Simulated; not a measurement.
In doubt: masses and optical values from hybrid runs of this build are listed as unsure (in some of the runs), which bears on the screening that GW takes from such a start.

System: CdIn2S4 (Cadmoindite).

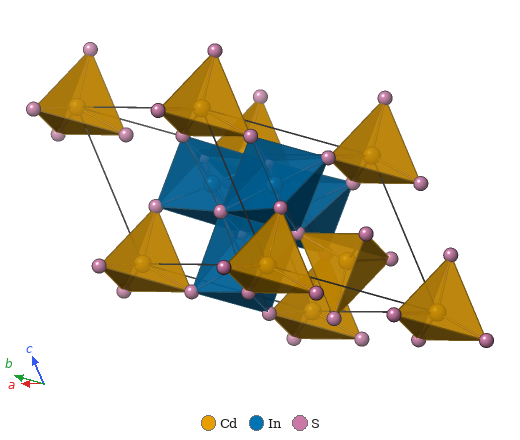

The structure (cadmium orange, indium blue, sulfur pink). Some periodic images of atoms are drawn too.

```cif
data_structure
_symmetry_space_group_name_H-M 'P 1'
_symmetry_Int_Tables_number 1
_cell_length_a 7.6346
_cell_length_b 7.6346
_cell_length_c 7.6346
_cell_angle_alpha 60.000
_cell_angle_beta 60.000
_cell_angle_gamma 60.000
_cell_volume 314.67
loop_
_atom_site_label
_atom_site_type_symbol
_atom_site_fract_x
_atom_site_fract_y
_atom_site_fract_z
_atom_site_occupancy
Cd1 Cd 0.00000 0.00000 0.00000 1
Cd2 Cd 0.25000 0.25000 0.25000 1
In3 In 0.62500 0.62500 0.62500 1
In4 In 0.12500 0.62500 0.62500 1
In5 In 0.62500 0.62500 0.12500 1
In6 In 0.62500 0.12500 0.62500 1
S7 S 0.38600 0.38600 0.38600 1
S8 S 0.40800 0.86400 0.86400 1
S9 S 0.38600 0.38600 0.84200 1
S10 S 0.86400 0.40800 0.86400 1
S11 S 0.84200 0.38600 0.38600 1
S12 S 0.86400 0.86400 0.86400 1
S13 S 0.38600 0.84200 0.38600 1
S14 S 0.86400 0.86400 0.40800 1
```

The cell and positions come from the Crystallography Open Database and are kept as given unless a step says otherwise. PAW set soft_2, made with PBE.

Gaps computed with an electronic-structure code without a self-energy: HSE06 2.48 eV, r2SCAN 2.01 eV and PBE0 3.17 eV.

What gap should G0W0 on HSE06 give (2×2×2 mesh, 1059 empty bands, screening to 130 eV, default PAW files)?

About 2.76 eV: on its mesh the run moves the gap from 2.55 eV by +0.28 eV, and the mesh misses the edges by 0.06 eV. Among the scalar-relativistic levels given, HSE06 is nearest (−0.28 eV). Bands and cutoff are finite, so the gap is not at the basis limit. The miss can reach some tenths of an eV and take either sign; the mesh is an error of its own. The 2×2×2 mesh is coarse for this cell (its supercell is 15 Å along the shortest edge). The RPA ε∞ on it, from the HSE06 start, is 6.36; such meshes misread the long-range screening, most where the gap is narrow. The many-body steps are scalar-relativistic: spin-orbit coupling is not in them.

Measured cost of this study's runs, whether or not they are used above (CdIn2S4, 14 atoms), all on 1 × NVIDIA H100 80GB HBM3 (shared by up to 6 runs) with 3 threads of AMD EPYC 7R13 (Zen 3), shared host:

| run | level | k-mesh | cutoff | empty bands | screening cutoff | frequencies | runs | wall time |
| --- | --- | --- | --- | --- | --- | --- | --- | --- |
| SCF and bands | LDA | 4×4×4 | 420 eV | – | – | – | 1 | 11 s |
| G0W0 | LDA | 2×2×2 | 420 eV to 710 eV | 174 to 1569 | 39 eV to 169 eV | contour deformation; plasmon pole | 6 | 11 to 35 s each |
| SCF and bands | HSE06 | 2×2×2 | 420 eV | – | – | – | 1 | 35 s |
| SCF and bands | r2SCAN | 4×4×4 | 500 eV | – | – | – | 1 | 11 s |
| SCF and bands | LDA, spin-orbit | 4×4×4 | 420 eV | – | – | – | 1 | 9.1 s |
| G0W0 | HSE06 | 2×2×2 | 420 eV | 1059 | 130 eV | contour deformation | 1 | 87 s |
| SCF and optical response | LDA | 4×4×4 | 420 eV | – | – | – | 1 | 40 s |
| dielectric response | LDA | 4×4×4 | 420 eV | – | – | – | 1 | 71 s |
| G0W0 (altered settings) | LDA | 2×2×2 | 1387.8 eV | 332 | 100 eV | contour deformation | 1 | 22 s |
| SCF and bands | PBE0 | 2×2×2 | 420 eV | – | – | – | 1 | 32 s |
| G0W0 | PBE0 | 2×2×2 | 420 eV | 1059 | 130 eV | contour deformation | 1 | 91 s |

[Paths, hosts, dates, memory and timing lines, banners, echoed tables and standing remarks are left out of the program output.]

[Logs are printed without paths, hosts, clocks, repeated set-up lines and the standing remarks that a program may print on its own settings, such as how far it seeks lower states.]

[Runs of the session that timed out or met a known fault of the program may be left out.]

[Cells called generated may have been cut or substituted from an entry of the Crystallography Open Database or the Materials Project.]

[Hosts, paths, dates, database ids (printed as entryN), source tags and the programs' standing remarks are cut or masked in the printed files.]
